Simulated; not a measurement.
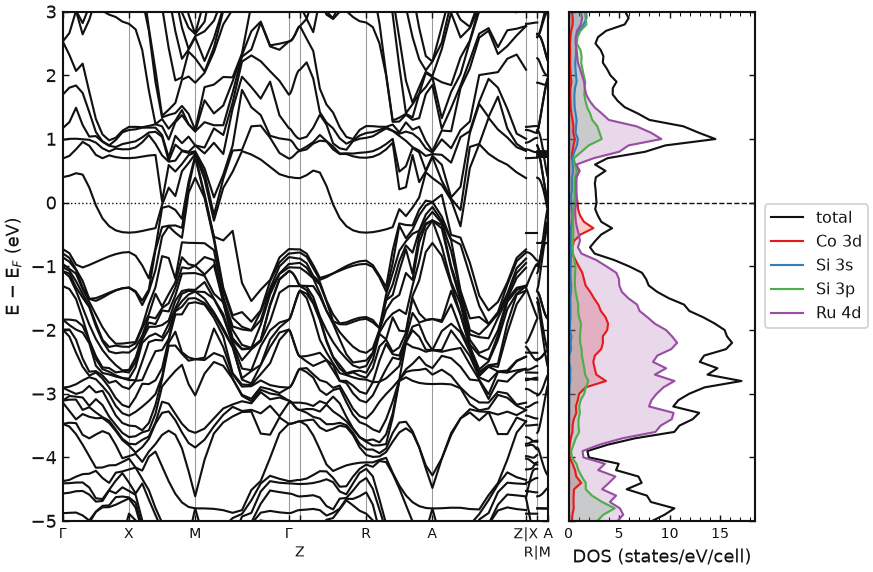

Band structure and density of states. Energies are counted from the Fermi level. The partial curves are projected on Löwdin-orthogonalised atomic shells.

The material is CoSi$_{6}$Ru$_{5}$, space group P4/mmm, 12 atoms in the cell.

Method: DFT r2SCAN, scalar-relativistic, plane waves, PAW, no spin polarisation, 12×12×4 k mesh.

Metal, semiconductor or insulator?

Answer. A metal: 5 bands cross the Fermi level along this path.

What carries the states at the Fermi level?

Answer. By projected weight, the states within 0.3 eV of the Fermi level are Co 3d (40 %), Ru 4d (30 %), Si 3p (20 %) and Si 3s (10 %).

On which lines of the path do bands cross the Fermi level?

Answer. Bands cross the Fermi level on Γ–X, X–M, M–Γ, Z–R, R–A, A–Z and M–A, and not on Γ–Z and X–R.

What is the density of states at the Fermi level?

Answer. The density of states at the Fermi level is about 2.7 per eV and cell (mean within 0.25 eV), or 0.23 per atom.

The run has no spin polarisation, so a magnetic state may lie lower. The structure is an invented one, so it need not be a known or stable phase. The cell is at −7 GPa in this functional.

The r2SCAN single point behind this (12 atoms in its input) took 1.8 min on 4 threads of Arm Neoverse V1, with a peak memory of 1.9 GiB. Command: `dft run input.yaml --threads 4 --pin off --max-ram 8192MiB --backend cpu --events-out ev --progress --plain --runs-dir out`. The host was shared with other jobs. The program was a development build.
